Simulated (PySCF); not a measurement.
**C₃H₄ (triplet): electronic structure in real space**

For C₃H₄ (triplet), the scripts below see where an electron leaves and enters, measure its response to a uniform field and analyse its density (charges, bond critical points, surface potential).

The runs use PySCF 2.14.0; levels as typed in each script, gas phase, geometry from GFN2-xTB.

## Step 1: Starting geometry

7 atoms, charge 0, spin multiplicity 3.

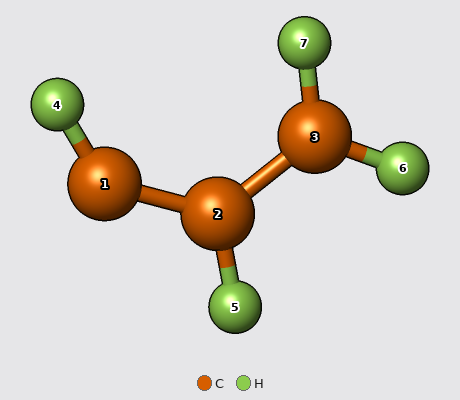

The structure; carbon orange, hydrogen green; atoms are numbered from 1 in the order of the file.

As a file:

```xyz
7
charge 0, multiplicity 3
C     1.2979   -0.1125    0.0000
C     0.0783    0.4447    0.0000
C    -1.1281   -0.2354    0.0000
H     1.7039   -1.0979    0.0000
H     0.0260    1.5305    0.0000
H    -2.0617    0.2961    0.0000
H    -1.1568   -1.3099    0.0000
```

## Step 2: Removing and adding an electron (r2SCAN/def2-svp)

File input.py:

```python
import numpy as np
from pyscf import gto, scf, dft
from pyscf.scf import atom_ks, atom_hf
from scipy.linalg import block_diag

def solve(mol, dm0=None, hcore=None):
    mf = (dft.UKS if mol.spin else dft.RKS)(mol, xc='r2scan')
    mf.grids.level = 3
    mf = mf.density_fit(auxbasis='def2-universal-jkfit')
    mf.conv_tol, mf.max_cycle = 1e-8, 80
    if hcore is not None:
        mf.get_hcore = lambda *args: hcore
    mf.kernel(dm0)
    if not mf.converged:
        mf = mf.newton().run(mf.mo_coeff, mf.mo_occ, max_cycle=30)
    assert mf.converged, 'SCF not converged'
    return mf

mol = gto.M(atom='''
C      1.29792    -0.11249     0.00000
C      0.07832     0.44474     0.00000
C     -1.12815    -0.23536     0.00000
H      1.70390    -1.09794     0.00000
H      0.02601     1.53046     0.00000
H     -2.06168     0.29610     0.00000
H     -1.15680    -1.30991     0.00000
''', basis='def2-svp', charge=0, spin=2, verbose=4)
mf = solve(mol)
out = dict(e0=mf.e_tot, dm0=mf.make_rdm1(), c=mf.mo_coeff, occ=mf.mo_occ, eps=mf.mo_energy)
for name, dq, spin in [('cation', 1, 1), ('anion', -1, 1)]:
    ion = mol.copy().set(charge=mol.charge + dq, spin=spin).build()
    mi = solve(ion)
    if spin and dq > 0 and mol.nao < 130:
        c, _, stable, _ = mi.stability(return_status=True)
        if not stable:
            mi = solve(ion, mi.make_rdm1(c, mi.mo_occ))
    print(name, 'vertical energy change / eV', (mi.e_tot - mf.e_tot) * 27.211386)
    out.update({'e_' + name: mi.e_tot, 'dm_' + name: mi.make_rdm1(), 's2_' + name: mi.spin_square()[0], 'eps_' + name: mi.mo_energy, 'occ_' + name: mi.mo_occ})
# spherically averaged free atoms, for the promolecule
atm = atom_ks.get_atm_nrks(mol, xc='r2scan')
pro = block_diag(*[(atm[a[0]][2] * atm[a[0]][3]) @ atm[a[0]][2].T for a in mol._atom])
np.savez('result.npz', pro=pro, **out)
```

On the command line:

```sh
$ OMP_NUM_THREADS=1 python input.py
```

The program printed:

```text
[ENV] PYSCF_TMPDIR <dir>
[ENV] PYSCF_MAX_MEMORY 1375
[INPUT] verbose = 4
[INPUT] num. atoms = 7
[INPUT] num. electrons = 22
[INPUT] charge = 0
[INPUT] spin (= nelec alpha-beta = 2S) = 2
[INPUT] symmetry False subgroup None
[INPUT] Mole.unit = angstrom
[INPUT] Symbol           X                Y                Z      unit          X                Y                Z       unit  Magmom
[INPUT]  1 C      1.297920000000  -0.112490000000   0.000000000000 AA    2.452713331595  -0.212575291752   0.000000000000 Bohr   0.0
[INPUT]  2 C      0.078320000000   0.444740000000   0.000000000000 AA    0.148003350076   0.840436796639   0.000000000000 Bohr   0.0
[INPUT]  3 C     -1.128150000000  -0.235360000000   0.000000000000 AA   -2.131894527428  -0.444765940678   0.000000000000 Bohr   0.0
[INPUT]  4 H      1.703900000000  -1.097940000000   0.000000000000 AA    3.219904343646  -2.074805901205   0.000000000000 Bohr   0.0
[INPUT]  5 H      0.026010000000   1.530460000000   0.000000000000 AA    0.049151776500   2.892150244602   0.000000000000 Bohr   0.0
[INPUT]  6 H     -2.061680000000   0.296100000000   0.000000000000 AA   -3.896010556493   0.559547905484   0.000000000000 Bohr   0.0
[INPUT]  7 H     -1.156800000000  -1.309910000000   0.000000000000 AA   -2.186035180897  -2.475371147829   0.000000000000 Bohr   0.0

nuclear repulsion = 59.3606412317615
number of shells = 30
number of NR pGTOs = 100
number of NR cGTOs = 62
basis = def2-svp
ecp = {}

******** <class 'pyscf.df.df_jk.DFUKS'> ********
method = DFUKS
initial guess = minao
damping factor = 0
level_shift factor = 0
DIIS = <class 'pyscf.scf.diis.CDIIS'>
diis_start_cycle = 1
diis_space = 8
diis_damp = 0
SCF conv_tol = 1e-08
SCF conv_tol_grad = None
SCF max_cycles = 80
direct_scf = False
number electrons alpha = 12  beta = 10
XC library pyscf.dft.libxc version 7.0.0
    S. Lehtola, C. Steigemann, M. J.T. Oliveira, and M. A.L. Marques.,  SoftwareX 7, 1–5 (2018)
XC functionals = r2scan
    J. W. Furness, A. D. Kaplan, J. Ning, J. P. Perdew, and J. Sun.,  J. Phys. Chem. Lett. 11, 8208-8215 (2020)
    J. W. Furness, A. D. Kaplan, J. Ning, J. P. Perdew, and J. Sun.,  J. Phys. Chem. Lett. 11, 9248-9248 (2020)
    J. W. Furness, A. D. Kaplan, J. Ning, J. P. Perdew, and J. Sun.,  J. Phys. Chem. Lett. 11, 8208-8215 (2020)
    J. W. Furness, A. D. Kaplan, J. Ning, J. P. Perdew, and J. Sun.,  J. Phys. Chem. Lett. 11, 9248-9248 (2020)
radial grids:
    Treutler-Ahlrichs [JCP 102, 346 (1995); DOI:10.1063/1.469408] (M4) radial grids

becke partition: Becke, JCP 88, 2547 (1988); DOI:10.1063/1.454033
pruning grids: <function nwchem_prune at 0x75eee1781ee0>
grids dens level: 3
symmetrized grids: False
atomic radii adjust function: <function treutler_atomic_radii_adjust at 0x75eee17823e0>
small_rho_cutoff = 0
Set gradient conv threshold to 0.0001
tot grids = 81592
init E= -116.522510733277
[... the frontier-level lines of each cycle are left out ...]


cycle= 1 E= -116.384691975462  delta_E= 0.138  |g|= 0.209  |ddm|= 1.95
cycle= 2 E= -116.373995931181  delta_E= 0.0107  |g|= 0.269  |ddm|= 0.524
cycle= 3 E= -116.414272787619  delta_E= -0.0403  |g|= 0.0737  |ddm|= 0.316
cycle= 4 E= -116.417531141284  delta_E= -0.00326  |g|= 0.0319  |ddm|= 0.116
cycle= 5 E= -116.418396297804  delta_E= -0.000865  |g|= 0.0142  |ddm|= 0.0529
cycle= 6 E= -116.418536456803  delta_E= -0.00014  |g|= 0.00538  |ddm|= 0.0189
cycle= 7 E= -116.418572012261  delta_E= -3.56e-05  |g|= 0.00112  |ddm|= 0.0119
cycle= 8 E= -116.41857333682  delta_E= -1.32e-06  |g|= 0.000238  |ddm|= 0.00255
cycle= 9 E= -116.418573386707  delta_E= -4.99e-08  |g|= 6.43e-05  |ddm|= 0.000544
cycle= 10 E= -116.418573390242  delta_E= -3.54e-09  |g|= 2.1e-05  |ddm|= 0.000154
Extra cycle  E= -116.418573390547  delta_E= -3.05e-10  |g|= 1.45e-05  |ddm|= 5.62e-05
converged SCF energy = -116.418573390547  <S^2> = 2.0618135  2S+1 = 3.0409298

******** <class 'pyscf.df.df_jk.DFUKS'> ********
method = DFUKS
initial guess = minao
damping factor = 0
level_shift factor = 0
DIIS = <class 'pyscf.scf.diis.CDIIS'>
diis_start_cycle = 1
diis_space = 8
diis_damp = 0
SCF conv_tol = 1e-08
SCF conv_tol_grad = None
SCF max_cycles = 80
direct_scf = False
number electrons alpha = 11  beta = 10
XC library pyscf.dft.libxc version 7.0.0
    S. Lehtola, C. Steigemann, M. J.T. Oliveira, and M. A.L. Marques.,  SoftwareX 7, 1–5 (2018)
XC functionals = r2scan
    J. W. Furness, A. D. Kaplan, J. Ning, J. P. Perdew, and J. Sun.,  J. Phys. Chem. Lett. 11, 8208-8215 (2020)
    J. W. Furness, A. D. Kaplan, J. Ning, J. P. Perdew, and J. Sun.,  J. Phys. Chem. Lett. 11, 9248-9248 (2020)
    J. W. Furness, A. D. Kaplan, J. Ning, J. P. Perdew, and J. Sun.,  J. Phys. Chem. Lett. 11, 8208-8215 (2020)
    J. W. Furness, A. D. Kaplan, J. Ning, J. P. Perdew, and J. Sun.,  J. Phys. Chem. Lett. 11, 9248-9248 (2020)
radial grids:
    Treutler-Ahlrichs [JCP 102, 346 (1995); DOI:10.1063/1.469408] (M4) radial grids

becke partition: Becke, JCP 88, 2547 (1988); DOI:10.1063/1.454033
pruning grids: <function nwchem_prune at 0x75eee1781ee0>
grids dens level: 3
symmetrized grids: False
atomic radii adjust function: <function treutler_atomic_radii_adjust at 0x75eee17823e0>
small_rho_cutoff = 0
Set gradient conv threshold to 0.0001
tot grids = 81592
init E= -116.522510733277


cycle= 1 E= -116.084292246941  delta_E= 0.438  |g|= 0.162  |ddm|= 1.91
cycle= 2 E= -116.071531359071  delta_E= 0.0128  |g|= 0.227  |ddm|= 0.432
...
diis_space = 8
diis_damp = 0
SCF conv_tol = 1e-08
SCF conv_tol_grad = None
SCF max_cycles = 80
direct_scf = False
number electrons alpha = 12  beta = 11
XC library pyscf.dft.libxc version 7.0.0
    S. Lehtola, C. Steigemann, M. J.T. Oliveira, and M. A.L. Marques.,  SoftwareX 7, 1–5 (2018)
XC functionals = r2scan
    J. W. Furness, A. D. Kaplan, J. Ning, J. P. Perdew, and J. Sun.,  J. Phys. Chem. Lett. 11, 8208-8215 (2020)
    J. W. Furness, A. D. Kaplan, J. Ning, J. P. Perdew, and J. Sun.,  J. Phys. Chem. Lett. 11, 9248-9248 (2020)
    J. W. Furness, A. D. Kaplan, J. Ning, J. P. Perdew, and J. Sun.,  J. Phys. Chem. Lett. 11, 8208-8215 (2020)
    J. W. Furness, A. D. Kaplan, J. Ning, J. P. Perdew, and J. Sun.,  J. Phys. Chem. Lett. 11, 9248-9248 (2020)
radial grids:
    Treutler-Ahlrichs [JCP 102, 346 (1995); DOI:10.1063/1.469408] (M4) radial grids

becke partition: Becke, JCP 88, 2547 (1988); DOI:10.1063/1.454033
pruning grids: <function nwchem_prune at 0x75eee1781ee0>
grids dens level: 3
symmetrized grids: False
atomic radii adjust function: <function treutler_atomic_radii_adjust at 0x75eee17823e0>
small_rho_cutoff = 0
Set gradient conv threshold to 0.0001
tot grids = 81592
init E= -116.522510733277


cycle= 1 E= -116.266415886863  delta_E= 0.256  |g|= 0.43  |ddm|= 1.99
cycle= 2 E= -115.716883620786  delta_E= 0.55  |g|=  0.9  |ddm|= 6.04
cycle= 3 E= -116.30400576806  delta_E= -0.587  |g|= 0.358  |ddm|= 5.89



cycle= 4 E= -116.393769878801  delta_E= -0.0898  |g|= 0.0429  |ddm|= 0.574
cycle= 5 E= -116.394906680498  delta_E= -0.00114  |g|= 0.0202  |ddm|= 0.226
cycle= 6 E= -116.395162110072  delta_E= -0.000255  |g|= 0.0125  |ddm|= 0.0675
cycle= 7 E= -116.395243183014  delta_E= -8.11e-05  |g|= 0.00492  |ddm|= 0.019
cycle= 8 E= -116.395265568391  delta_E= -2.24e-05  |g|= 0.00133  |ddm|= 0.0159
cycle= 9 E= -116.395267626601  delta_E= -2.06e-06  |g|= 0.000352  |ddm|= 0.00519
cycle= 10 E= -116.395267761035  delta_E= -1.34e-07  |g|= 8.5e-05  |ddm|= 0.00145
cycle= 11 E= -116.395267767468  delta_E= -6.43e-09  |g|= 4.16e-05  |ddm|= 0.000316
Extra cycle  E= -116.39526776576  delta_E= 1.71e-09  |g|= 6.88e-05  |ddm|= 0.000258
converged SCF energy = -116.39526776576  <S^2> = 0.7775733  2S+1 = 2.0273858
anion vertical energy change / eV 0.6341783520490538
Spherically averaged atomic KS for {'H', 'C'}

******** <class 'pyscf.scf.atom_ks.AtomSphAverageRKS'> ********
method = AtomSphAverageRKS
initial guess = vsap
damping factor = 0
level_shift factor = 0
diis_start_cycle = 1
diis_space = 12
SCF conv_tol = 1e-09
SCF conv_tol_grad = None
SCF max_cycles = 50
direct_scf = True
direct_scf_tol = 1e-13
XC library pyscf.dft.libxc version 7.0.0
    S. Lehtola, C. Steigemann, M. J.T. Oliveira, and M. A.L. Marques.,  SoftwareX 7, 1–5 (2018)
XC functionals = r2scan
    J. W. Furness, A. D. Kaplan, J. Ning, J. P. Perdew, and J. Sun.,  J. Phys. Chem. Lett. 11, 8208-8215 (2020)
    J. W. Furness, A. D. Kaplan, J. Ning, J. P. Perdew, and J. Sun.,  J. Phys. Chem. Lett. 11, 9248-9248 (2020)
    J. W. Furness, A. D. Kaplan, J. Ning, J. P. Perdew, and J. Sun.,  J. Phys. Chem. Lett. 11, 8208-8215 (2020)
    J. W. Furness, A. D. Kaplan, J. Ning, J. P. Perdew, and J. Sun.,  J. Phys. Chem. Lett. 11, 9248-9248 (2020)
radial grids:
    Treutler-Ahlrichs [JCP 102, 346 (1995); DOI:10.1063/1.469408] (M4) radial grids

becke partition: Becke, JCP 88, 2547 (1988); DOI:10.1063/1.454033
pruning grids: <function nwchem_prune at 0x75eee1781ee0>
grids dens level: 3
symmetrized grids: False
atomic radii adjust function: <function treutler_atomic_radii_adjust at 0x75eee17823e0>
User specified grid scheme (100, 434)
small_rho_cutoff = 0
Set gradient conv threshold to 3.16228e-05
tot grids = 24752
init E= 21.6784086670225
cycle= 1 E= 21.6615813923556  delta_E= -0.0168  |g|=    0  |ddm|= 0.576
cycle= 2 E= 21.6572911518012  delta_E= -0.00429  |g|=    0  |ddm|= 0.268
cycle= 3 E= 21.6562531868398  delta_E= -0.00104  |g|=    0  |ddm|= 0.132
cycle= 4 E= 21.655984592283  delta_E= -0.000269  |g|=    0  |ddm|= 0.0665
cycle= 5 E= 21.6559211005221  delta_E= -6.35e-05  |g|=    0  |ddm|= 0.0328
cycle= 6 E= 21.6559049150729  delta_E= -1.62e-05  |g|=    0  |ddm|= 0.0164
cycle= 7 E= 21.6559009894454  delta_E= -3.93e-06  |g|=    0  |ddm|= 0.00814
cycle= 8 E= 21.6558999929495  delta_E= -9.96e-07  |g|=    0  |ddm|= 0.00407
cycle= 9 E= 21.6558997495308  delta_E= -2.43e-07  |g|=    0  |ddm|= 0.00203
cycle= 10 E= 21.6558996878074  delta_E= -6.17e-08  |g|=    0  |ddm|= 0.00101
cycle= 11 E= 21.6558996727027  delta_E= -1.51e-08  |g|=    0  |ddm|= 0.000505
cycle= 12 E= 21.6558996688734  delta_E= -3.83e-09  |g|=    0  |ddm|= 0.000253
cycle= 13 E= 21.6558996676413  delta_E= -1.23e-09  |g|=    0  |ddm|= 7.31e-05
cycle= 14 E= 21.655899667622  delta_E= -1.93e-11  |g|=    0  |ddm|= 8.11e-06
Extra cycle  E= 21.6558996676211  delta_E= -9.24e-13  |g|=    0  |ddm|= 3.93e-06
Atomic HF for atom  C  converged. SCF energy = 21.6558996676211

******** <class 'pyscf.scf.atom_ks.AtomSphAverageRKS'> ********
method = AtomSphAverageRKS
initial guess = vsap
damping factor = 0
level_shift factor = 0
diis_start_cycle = 1
diis_space = 12
SCF conv_tol = 1e-09
SCF conv_tol_grad = None
SCF max_cycles = 50
direct_scf = True
direct_scf_tol = 1e-13
XC library pyscf.dft.libxc version 7.0.0
    S. Lehtola, C. Steigemann, M. J.T. Oliveira, and M. A.L. Marques.,  SoftwareX 7, 1–5 (2018)
XC functionals = r2scan
    J. W. Furness, A. D. Kaplan, J. Ning, J. P. Perdew, and J. Sun.,  J. Phys. Chem. Lett. 11, 8208-8215 (2020)
    J. W. Furness, A. D. Kaplan, J. Ning, J. P. Perdew, and J. Sun.,  J. Phys. Chem. Lett. 11, 9248-9248 (2020)
    J. W. Furness, A. D. Kaplan, J. Ning, J. P. Perdew, and J. Sun.,  J. Phys. Chem. Lett. 11, 8208-8215 (2020)
    J. W. Furness, A. D. Kaplan, J. Ning, J. P. Perdew, and J. Sun.,  J. Phys. Chem. Lett. 11, 9248-9248 (2020)
radial grids:
    Treutler-Ahlrichs [JCP 102, 346 (1995); DOI:10.1063/1.469408] (M4) radial grids

becke partition: Becke, JCP 88, 2547 (1988); DOI:10.1063/1.454033
pruning grids: <function nwchem_prune at 0x75eee1781ee0>
grids dens level: 3
symmetrized grids: False
atomic radii adjust function: <function treutler_atomic_radii_adjust at 0x75eee17823e0>
User specified grid scheme (100, 434)
small_rho_cutoff = 0
Set gradient conv threshold to 3.16228e-05
tot grids = 26240
init E= 58.9185767744131
cycle= 1 E= 58.9092716979624  delta_E= -0.00931  |g|=    0  |ddm|= 0.232
cycle= 2 E= 58.9092577974015  delta_E= -1.39e-05  |g|=    0  |ddm|= 0.00887
cycle= 3 E= 58.9092577688359  delta_E= -2.86e-08  |g|=    0  |ddm|= 0.000402
cycle= 4 E= 58.9092577687772  delta_E= -5.87e-11  |g|=    0  |ddm|= 1.82e-05
Extra cycle  E= 58.9092577687771  delta_E= -1.21e-13  |g|=    0  |ddm|= 8.26e-07
Atomic HF for atom  H  converged. SCF energy = 58.9092577687771
```

Run time: 82 s. Hardware: 1 thread of Intel Xeon 6975P-C (Granite Rapids), shared host; peak memory 0.44 GiB.

The free atoms at the end serve only for the promolecule density; their printed energies are not used.

[end of part 1 of 3]
